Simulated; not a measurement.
**CH4F2NSi: single-point calculation**

System: CH4F2NSi, multiplicity 2, SMILES [CH2][Si](N)(F)F.
Method: UKS wB97X-V/def2-TZVPP.

The geometry comes from this level: PBE0-D4/def2-TZVP.

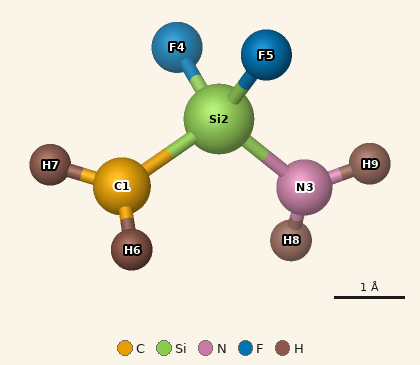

**Figure 1.** The structure (ball-and-stick view, seen at a tilt; atoms are numbered from 1 in the order of the input). Bond lengths as drawn: C–H 1.08 Å, C–Si 1.82 Å, F–Si 1.59 Å, H–N 1.01 Å and N–Si 1.69 Å.

Summary:

| quantity | value |
| --- | --- |
| outcome | converged |
| total energy | −15906.9704 eV |
| ⟨S²⟩ | 0.753 |
| SCF solution under orbital rotations | stable |
| HOMO (either spin) | −9.94 eV |
| LUMO (either spin) | −0.75 eV |
| hardware | 4 CPU threads, shared host |
| wall time | 4.9 s (CPU time 18 s) |
| peak memory | 0.9 GiB |

The input:
```yaml
crystal:
  periodic: [false, false, false]
  atoms:
    - {symbol: C, position_ang: [-0.763112, 1.160871, -0.667349]}
    - {symbol: Si, position_ang: [0.513062, -0.062579, -0.222254]}
    - {symbol: N, position_ang: [0.040851, -1.027126, 1.079743]}
    - {symbol: F, position_ang: [0.867538, -0.865441, -1.552632]}
    - {symbol: F, position_ang: [1.891054, 0.604984, 0.208982]}
    - {symbol: H, position_ang: [-1.341040, 1.694232, 0.079653]}
    - {symbol: H, position_ang: [-0.975638, 1.430065, -1.696422]}
    - {symbol: H, position_ang: [-0.863591, -1.465716, 1.112928]}
    - {symbol: H, position_ang: [0.719475, -1.515688, 1.640250]}
basis:
  gaussian: {orbitals: def2-TZVPP}
magnetization: {spin_polarized: true, initial_magnetization: 1}
hamiltonian: {xc: {name: wB97X-V}}
output: {orbitals: {seedname: orbitals}}
```

Output:
```
Functional definition: wB97X-V
  name "wB97X-V"
  cite "Mardirossian & Head-Gordon, Phys. Chem. Chem. Phys. 16, 9904 (2014) doi:10.1039/C3CP54374A"
  cite "Becke, J. Chem. Phys. 107, 8554 (1997) doi:10.1063/1.475007"
  cite "Vydrov & Van Voorhis, J. Chem. Phys. 133, 244103 (2010) doi:10.1063/1.3521275"
  parameter omega = 0.3/bohr
  parameter cx = 0.167
  parameter cx1 = 0.603
  parameter cx2 = 1.194
  parameter css0 = 0.556
  parameter css1 = -0.257
  parameter cos0 = 1.219
  parameter cos1 = -1.850
  parameter b = 6.0
  parameter c = 0.01
  exchange = spin_sum(e_x_unif_sr(omega)*poly(b97_u_x, 1 - cx, cx1, cx2)) + cx*exact_x_sr(omega) + exact_x_lr(omega)
  correlation = spin_sum(e_c_pw_same_spin*poly(b97_u_same, css0, css1))
      + integral(e_c_pw_opposite_spin*poly(b97_u_opposite, cos0, cos1)) + vv10(b, c)
1174 factors; their error is unknown
259 factors; integrals over basis functions are off by at most 9.9e-6 eV
mean field evaluation 1: about -15900.9866 eV, gradient 4.3e1 eV
mean field evaluation 2: about -15902.4618 eV, gradient 3.9e1 eV
mean field evaluation 4: about -15906.9401 eV, gradient 1.3e0 eV
mean field evaluation 8: about -15906.9704 eV, gradient 3.7e-2 eV
mean field evaluation 16: about -15906.9704 eV, gradient 2.2e-5 eV
mean field -15906.97038923 eV, -584.5703796724 hartree, gradient 2.2e-5 eV, S^2 0.752708; 0 other end points of the search recorded, 0 dependent functions left out
reference -15906.97038764 eV, -584.5703796139 hartree; 25, 24 occupied and 197, 198 virtual orbitals, 1174 factors
Total energy: -15906.97038764 eV, -584.5703796139 hartree
```

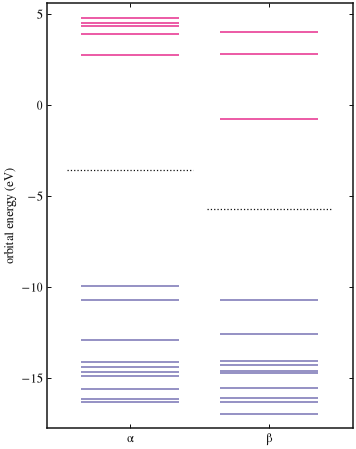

**Figure 2.** Orbital energies near the frontier for α and β spins; the dotted line parts filled from empty levels, and levels within 0.02 eV of each other stand side by side. α: highest filled −9.94 eV, lowest empty 2.77 eV, 12.71 eV apart; β: highest filled −10.71 eV, lowest empty −0.75 eV, 9.96 eV apart.
